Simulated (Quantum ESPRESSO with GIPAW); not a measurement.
# Octahedral tilting in KMgF3 seen by 25Mg: the anisotropy

Starting from the cubic perovskite, neighbouring octahedra are turned by θ about [001] in opposite senses, in all three directions (tilt system a⁰a⁰c⁻). The cell and the cations are held, so the in-plane bonds lengthen as 1/cos θ. GIPAW with PBEsol and plane-wave PAW files from pslibrary 1.0.0 recipes (Mg spnl, K spn, F n), cutoffs 65 and 390 Ry, a 5×5×5 mesh in every shielding run (Quantum ESPRESSO with GIPAW, a patched development version), without spin-orbit coupling. The atoms are held where the series puts them. The cells were built for this series from an entry of the Crystallography Open Database, taken as a prototype, and need not be stable phases. σ∥ is along the axis of the site, [001].

One member of the series, KMgF3 (I4/mcm) at 6 °, as used in the shielding run:

```xyz
10
Lattice="0.0000 3.9900 3.9900 3.9900 0.0000 3.9900 3.9900 3.9900 0.0000" Properties=species:S:1:pos:R:3 pbc="T T T"
Mg    0.0000    0.0000    0.0000
Mg    3.9900    3.9900    3.9900
K     1.9950    1.9950    1.9950
K     5.9850    5.9850    5.9850
F     1.9950    4.1997    3.9900
F     3.7803    1.9950    3.9900
F     3.9900    3.9900    1.9950
F     5.9850    3.7803    3.9900
F     4.1997    5.9850    3.9900
F     3.9900    3.9900    5.9850
```

| angle θ (°) | θ² (deg²) | mean bond at Mg (Å) | σ∥ − σ⊥ of Mg (ppm) |
| --- | --- | --- | --- |
| 0 | 0.00 | 1.9950 | 0.00 |
| 1.5 | 2.25 | 1.9955 | 0.07 |
| 3 | 9.00 | 1.9968 | 0.30 |
| 4.5 | 20.25 | 1.9991 | 0.68 |
| 6 | 36.00 | 2.0023 | 1.21 |
| 7.5 | 56.25 | 2.0065 | ? |
| 9 | 81.00 | 2.0116 | 2.76 |
| 10.5 | 110.25 | 2.0177 | 3.78 |
| 12 | 144.00 | 2.0247 | 4.97 |

**Task.** Fit σ∥ − σ⊥ of Mg against x, the square of the angle in deg²; judge whether a straight line is enough, and predict the withheld row (x = 56.25 deg²).

1. The 8 known rows give Σx = 402.75, Σy = 13.77, Σx² = 41244.1875 and Σxy = 1416.1725.

2. Slope b = (nΣxy − ΣxΣy)/(nΣx² − (Σx)²) = 0.034478 and intercept a = (Σy − bΣx)/n = -0.0144922 ppm.

3. Residuals y − a − bx, in the order of the table: +0.01, +0.01, +0.00, -0.00, -0.02, -0.02, -0.01, +0.02 ppm; r.m.s. 0.013 ppm, R² = 1.000. They reach two units of the last digit at most, so the line is enough for these tables.

4. At x = 56.25 deg², inside the fitted range, the line gives 1.92 ppm.

5. The run gives 1.90 ppm. The line misses by +0.02 ppm; that is within twice the r.m.s. of the fit.

On the line the σ∥ − σ⊥ of Mg rises by 0.34 ppm for 10 deg² of θ². Turning by −θ gives the same structure shifted by one cell, so a mean over an element is even in θ: hence the fit against θ². At x = 0 the site is cubic and the anisotropy vanishes, which a free intercept need not respect. The tensors are without the macroscopic shape term.

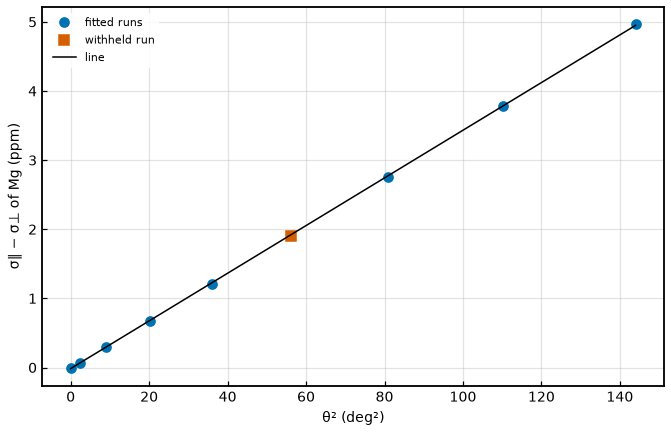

σ∥ − σ⊥ of Mg against θ².

Wall times in the study that this comes from, which may hold more runs than are used here (PBEsol, KMgF3, 10 atoms, cutoff 65 Ry), on shared hosts:

| program | run | k-mesh | hardware | runs | wall time |
| --- | --- | --- | --- | --- | --- |
| Quantum ESPRESSO's pw.x | SCF | 4×4×4 | 4 MPI ranks of Arm Neoverse V1 | 8 | 25 to 43 s each |
| Quantum ESPRESSO's pw.x | SCF | 5×5×5 | 4 MPI ranks of Arm Neoverse V1 | 8 | 35 to 55 s each |
| Quantum ESPRESSO's gipaw.x | NMR shieldings | 5×5×5 | 4 MPI ranks of Arm Neoverse V1 | 8 | 8.9 to 18 min each |
| Quantum ESPRESSO's pw.x | SCF | 4×4×4 | 4 MPI ranks of AMD EPYC (Zen 3) | 1 | 84 s |
| Quantum ESPRESSO's pw.x | SCF | 5×5×5 | 4 MPI ranks of AMD EPYC (Zen 3) | 1 | 1.8 min |
| Quantum ESPRESSO's gipaw.x | NMR shieldings | 5×5×5 | 4 MPI ranks of AMD EPYC (Zen 3) | 1 | 32 min |

Each time is that of one step. Some steps read the files of earlier runs, which need not all be listed here.

[Logs are printed without paths, hosts, clocks, repeated set-up lines and the standing remarks that a program may print on its own settings, such as how far it seeks lower states.]

[Hosts, paths, dates, database ids (printed as entryN), source tags and the programs' standing remarks are cut or masked in the printed files.]

[This study's Quantum ESPRESSO runs used a patched development version (8.0dev).]
